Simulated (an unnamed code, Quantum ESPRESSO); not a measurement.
# Lattice dynamics of KI (Pm-3m) in two programs, part 3 of 4

Aim: the phonon dispersion of KI (Pm-3m), checked by a second program.

Quantum ESPRESSO 7.5; DFT LDA, scalar-relativistic, plane waves, JTH PAW pseudopotentials.

So far, highest frequency (cm⁻¹): step 7 (dispersion) 138. The relaxed cell has a = 4.124 Å (conventional setting).

## (9) Zone-centre analysis

A rigid shift of the crystal must cost nothing, but grids and finite bases break this; the acoustic sum rule is imposed before the matrix is diagonalised again. With Born charges the intensities follow, and the static dielectric tensor.

dynmat.in

```
&INPUT
  fildyn = 'x.dyn1'
  asr    = 'simple'
  fileig = 'dynmat.eig'
  lperm  = .true.
/
```

The run is started by

```bash
$ dynmat.x -in dynmat.in > dynmat.out
```

Log:

```text
[banner, memory and clock lines left out]
Program DYNMAT v.7.5

     Reading Dynamical Matrix from file x.dyn1
     ...Force constants read
     ...epsilon and Z* read
     A direction for q was not specified:TO-LO splitting will be absent

     Polarizability (A^3 units)
     multiply by 0.533998 for Clausius-Mossotti correction
        14.614166    0.000000    0.000000
         0.000000   14.614166    0.000000
         0.000000    0.000000   14.614166

     IR activities are in (D/A)^2/amu units

# mode   [cm-1]    [THz]      IR
    1     -0.00   -0.0000    0.0000
    2     -0.00   -0.0000    0.0000
    3      0.00    0.0000    0.0000
    4     88.30    2.6471    1.1848
    5     88.30    2.6471    1.1848
    6     88.30    2.6471    1.1848

Electronic dielectric permittivity tensor (relative, adimensional)
         3.617997    0.000000    0.000000
         0.000000    3.617997    0.000000
         0.000000    0.000000    3.617997

 ... with zone-center polar mode contributions
         8.238328   -0.000000    0.000000
        -0.000000    8.238328    0.000000
         0.000000    0.000000    8.238328
```

This step gave:

```yaml
highest_optical_zone_centre_mode_no_lo_to_term: 88.3 cm⁻¹
lowest_optical_zone_centre_mode: 88.3 cm⁻¹
mean_static_dielectric_constant: 8.238
```

Unit eigenvectors of the mass-weighted matrix after the sum rule; no LO-TO term. The modes at Γ (shares of kinetic energy by element, %):

```tsv
mode	frequency (cm⁻¹)	symmetry	K %	I %
1	0.0	acoustic	24	76
2	0.0	acoustic	24	76
3	0.0	acoustic	24	76
4	88.3	T1u	76	24
5	88.3	T1u	76	24
6	88.3	T1u	76	24
```

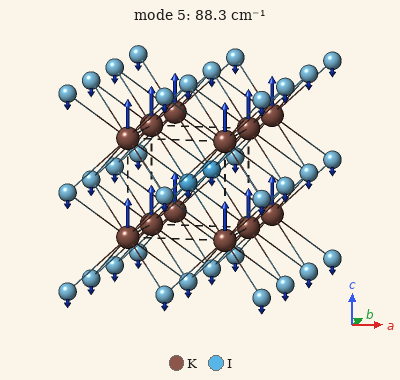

Displacement patterns of mode 5 at Γ; arrows are exaggerated. 1×2×1 cells are drawn. Some periodic images of atoms are drawn too.

Degenerate modes summed, no LO-TO term. Lines of the infrared spectrum (strongest = 100):

```tsv
position (cm⁻¹)	lines merged	label	IR intensity, relative
88	3	T1u	100
```

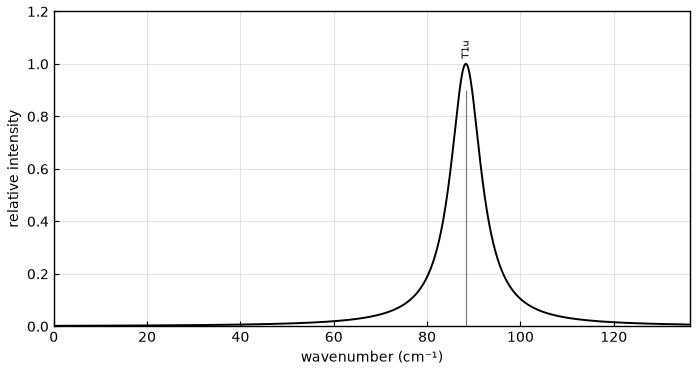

The infrared spectrum, broadened with Lorentzians of width 8 cm⁻¹; bars mark the lines.

Static dielectric tensor (ions relaxed, fixed cell):

```
8.24 0.00 0.00
0.00 8.24 0.00
0.00 0.00 8.24
```

The rule moves no optical mode by more than 0.1 cm⁻¹.

## (10) Sum rules set otherwise: a sum rule for molecules or wires on a crystal

This rule also removes rotations, which suits molecules and not a crystal; it is tried to see the harm.

dynmat.in

```
&INPUT
  fildyn = 'x.dyn1'
  asr    = 'zero-dim'
  fileig = 'dynmat.eig'
  lperm  = .true.
/
```

The run is started by

```bash
$ dynmat.x -in dynmat.in > dynmat.out
```

Log:

```text
[banner, memory and clock lines left out]
Program DYNMAT v.7.5

     Reading Dynamical Matrix from file x.dyn1
     ...Force constants read
     ...epsilon and Z* read
     Acoustic Sum Rule: || Z*(ASR) - Z*(orig)|| =    2.477946E+00
     Acoustic Sum Rule: ||dyn(ASR) - dyn(orig)||=    4.989387E-02
     A direction for q was not specified:TO-LO splitting will be absent

     Polarizability (A^3 units)
     multiply by 0.533998 for Clausius-Mossotti correction
        14.614166    0.000000    0.000000
         0.000000   14.614166    0.000000
         0.000000    0.000000   14.614166

     IR activities are in (D/A)^2/amu units

# mode   [cm-1]    [THz]      IR
    1     -0.00   -0.0000    0.0000
    2     -0.00   -0.0000    0.0000
    3      0.00    0.0000    0.0000
    4      0.00    0.0000    0.0000
    5      0.00    0.0000    0.0000
    6     88.30    2.6473    1.1848

Electronic dielectric permittivity tensor (relative, adimensional)
         3.617997    0.000000    0.000000
         0.000000    3.617997    0.000000
         0.000000    0.000000    3.617997

 ... with zone-center polar mode contributions
         5.157915    1.539918    1.539918
         1.539918    5.157915    1.539918
         1.539918    1.539918    5.157915
```

The run ended normally, but on settings that are not sound.

The fault: a sum rule for molecules or wires on a crystal; 2 optical modes are projected out to zero frequency, as if they were rotations, and the static dielectric tensor is spoilt.

For a crystal the rule has to be 'simple' or 'crystal'.

Zone-centre frequencies as printed; negative means imaginary. Modes:

```tsv
mode	frequency (cm⁻¹)
1	0
2	0
3	0
4	0
5	0
6	88.3
```

## (11) The LO-TO splitting (1 0 0)

A longitudinal polar mode sets up a macroscopic field that stiffens it; the term hangs on the direction from which q goes to zero.

dynmat.in

```
&INPUT
  fildyn = 'x.dyn1'
  asr    = 'simple'
  fileig = 'dynmat.eig'
  q(1)   = 1.0
  q(2)   = 0.0
  q(3)   = 0.0
/
```

The run is started by

```bash
$ dynmat.x -in dynmat.in > dynmat.out
```

Log:

```text
[banner, memory and clock lines left out]
Program DYNMAT v.7.5

     Reading Dynamical Matrix from file x.dyn1
     ...Force constants read
     ...epsilon and Z* read

     Polarizability (A^3 units)
     multiply by 0.533998 for Clausius-Mossotti correction
        14.614166    0.000000    0.000000
         0.000000   14.614166    0.000000
         0.000000    0.000000   14.614166

     IR activities are in (D/A)^2/amu units

# mode   [cm-1]    [THz]      IR
    1     -0.00   -0.0000    0.0000
    2     -0.00   -0.0000    0.0000
    3      0.00    0.0000    0.0000
    4     88.30    2.6471    1.1848
    5     88.30    2.6471    1.1848
    6    133.24    3.9945    1.1848
```

Numbers from this step:

```
highest mode moved by the LO-TO term : 133.2 cm⁻¹
```

Zone-centre frequencies as printed; negative means imaginary. Modes:

```tsv
mode	frequency (cm⁻¹)
1	0
2	0
3	0
4	88.3
5	88.3
6	133.2
```

The field moves one mode, from 88 to 133 cm⁻¹; the others stay.

## (12) The dispersion under another sum rule (asr no)

The sum rule corrects the force constants themselves, so it can shift branches at any wavevector, low ones most.

matdyn.in

```
&INPUT
  asr              = 'no'
  flfrc            = 'x.fc'
  flfrq            = 'x.freq'
  flvec            = 'x.modes'
  q_in_band_form   = .true.
  q_in_cryst_coord = .true.
/
8
  0.0000000   0.0000000   0.0000000   8  ! GAMMA
  0.0000000   0.5000000   0.0000000   8  ! X
  0.5000000   0.5000000   0.0000000   8  ! M
  0.0000000   0.0000000   0.0000000   8  ! GAMMA
  0.5000000   0.5000000   0.5000000   8  ! R
  0.0000000   0.5000000   0.0000000   1  ! X
  0.5000000   0.5000000   0.5000000   8  ! R
  0.5000000   0.5000000   0.0000000   1  ! M
```

The run is started by

```bash
$ matdyn.x -in matdyn.in > matdyn.out
```

Log:

```text
[banner, memory and clock lines left out]
Program MATDYN v.7.5

 mass for atomic type   1 not given; uses mass from file x.fc
 mass for atomic type   2 not given; uses mass from file x.fc
```

Numbers from this step:

```
lowest frequency on the path : 0.8383 cm⁻¹
```

At the labelled points the branches move by no more than 0.9 cm⁻¹.

(Part 3 of 4 ends here.)

[Host names and launcher messages were left out of these logs when they were recorded.]

[Logs are printed without paths, hosts, clocks, repeated set-up lines and the standing remarks that a program may print on its own settings, such as how far it seeks lower states.]

[Hosts, paths, dates, database ids (printed as entryN), source tags and the programs' standing remarks are cut or masked in the printed files.]
